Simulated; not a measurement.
# Single-point calculation of C12O (part 1 of 3)

The run: single-point calculation of C12O (slab, 13 atoms in the cell). Method and program: DFT, LDA, plane waves, PAW, PAW set soft_1, no spin polarisation.

The structure derives from a Materials Project entry. Figures and captions count atoms from 1; the log counts them from 0 in places.

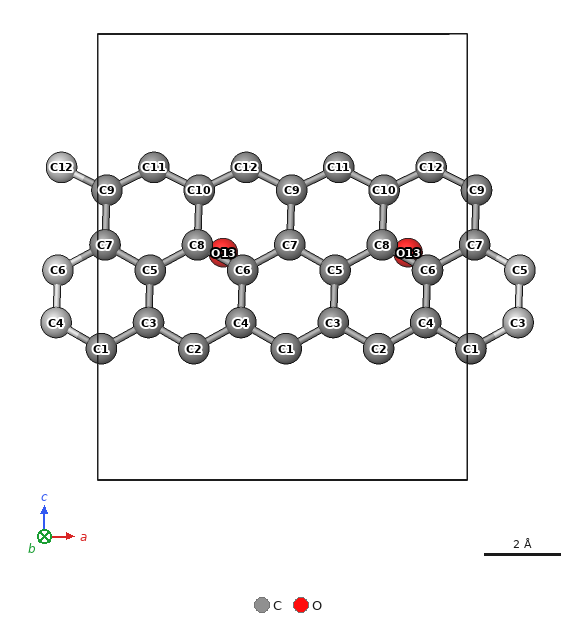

Fig. 1: The input geometry (ball-and-stick view of the 2 × 1 repeat of the cell, with the vacuum cut short, along the b axis; neighbours outside the cell are drawn fainter; atoms are numbered from 1 in the order of the input).

**The input**
```yaml
crystal:
  lattice:
    - [4.9326910638, 0.0, 0.0]
    - [-1.2331727659, 8.7858796652, 0.0]
    - [0.0, 0.0, 20.2907138818]
  atoms:
    - { symbol: C, position: [0.0197005045, 0.0788020181, 0.197134513] }
    - { symbol: C, position: [0.5197005045, 0.0788020181, 0.197134513] }
    - { symbol: C, position: [0.2746256306, 0.0985025226, 0.2311704222] }
    - { symbol: C, position: [0.7746256306, 0.0985025226, 0.2311704222] }
    - { symbol: C, position: [0.2844758829, 0.1379035317, 0.2992422405] }
    - { symbol: C, position: [0.7844758829, 0.1379035317, 0.2992422405] }
    - { symbol: C, position: [0.0392966979, 0.1571967124, 0.3324023561] }
    - { symbol: C, position: [0.5392966979, 0.1571967124, 0.3324023561] }
    - { symbol: C, position: [0.0496769462, 0.1987212371, 0.4035397332] }
    - { symbol: C, position: [0.5496769462, 0.1987212371, 0.4035397332] }
    - { symbol: C, position: [0.3040736101, 0.2163107364, 0.4332382751] }
    - { symbol: C, position: [0.8040736101, 0.2163107364, 0.4332382751] }
    - { symbol: O, position: [0.6790736101, 0.7163107364, 0.3221774349] }
kpoints:
  mp_grid: { grid: [6, 3, 1] }
hamiltonian:
  xc: lda
  pseudopotentials: { kind: paw, paw: { folder: soft_1 } }
scf:
  occupations: { method: gaussian, width: 0.1 }
output:
  forces: true
  eigenvalues: true
efield:
  axis: 3
  dipole_correction: true
  ramp_width: 0.04
```

Launch command:
```bash
dft run input.yaml --threads 4 --pin off --max-ram 12288MiB --backend cpu --events-out ev --progress --plain --runs-dir out
```

**What the program printed**
```
Warning: [file] the record states the generating functional pbe (its physics header spells it `PBE`), which answers neither for hamiltonian.xc's functional nor for the lda family's — results may be inconsistent (PPs are generated against a specific XC)
Warning: [file] the record states the generating functional pbe (its physics header spells it `PBE`), which answers neither for hamiltonian.xc's functional nor for the lda family's — results may be inconsistent (PPs are generated against a specific XC)
Engine: dft, aarch64-unknown-linux-gnu
Pseudopotentials: kind: paw
Pseudopotential: C, paw, valence charge 4, recommended cutoff 420 eV (normal), [file]
Pseudopotential: O, paw, valence charge 6, recommended cutoff 420 eV (normal), [file]
Functional definition: SPW92
  exchange = slater_x
  correlation = pw_c
Crystal: 13 atoms, lattice volume = 879.360 Å³
Basis set: ecut = 420 eV, 17169 PW (Γ)
Bands: 40, of which v1, the nominal top of the filled ones, is band 27 counted from 1 (26 counted from 0)
Symmetry: 1 space group operations
Space group: P1 (ITA 1), of the structure as read, at distance tolerance 9.6e-5 Å
k-points: 10 of 18 (time reversal used)
Non-local potential: C, projectors of the file, l = 0: 2, l = 1: 2, l = 2: 1
Non-local potential: O, projectors of the file, l = 0: 2, l = 1: 2, l = 2: 1
PAW form: soft (Blöchl's): semilocal exchange-correlation on the pseudo side does not see the compensation charge
PAW frozen core: C, regenerated for the run's functional, and the local potential with it (the file was generated under x = pbe(κ = 0.804, μ = 0.2195149727645171), c = pbe(β = 0.06672455060314922))
PAW frozen core: O, regenerated for the run's functional, and the local potential with it (the file was generated under x = pbe(κ = 0.804, μ = 0.2195149727645171), c = pbe(β = 0.06672455060314922))
PAW one-centre angular grid: C, 110 points (default); XC on 64 Gauss nodes
PAW one-centre angular grid: O, 110 points (default); XC on 64 Gauss nodes
Initial wavefunctions: pseudopotential atomic-orbital guess
Functional: x = slater, c = lda
```

Cost: the run behind this (13 atoms in its input) needed 39 s of wall time on 4 threads of Arm Neoverse N1, with a peak memory of 1.1 GiB. The host was shared, so the time is rough. The program was a development build.
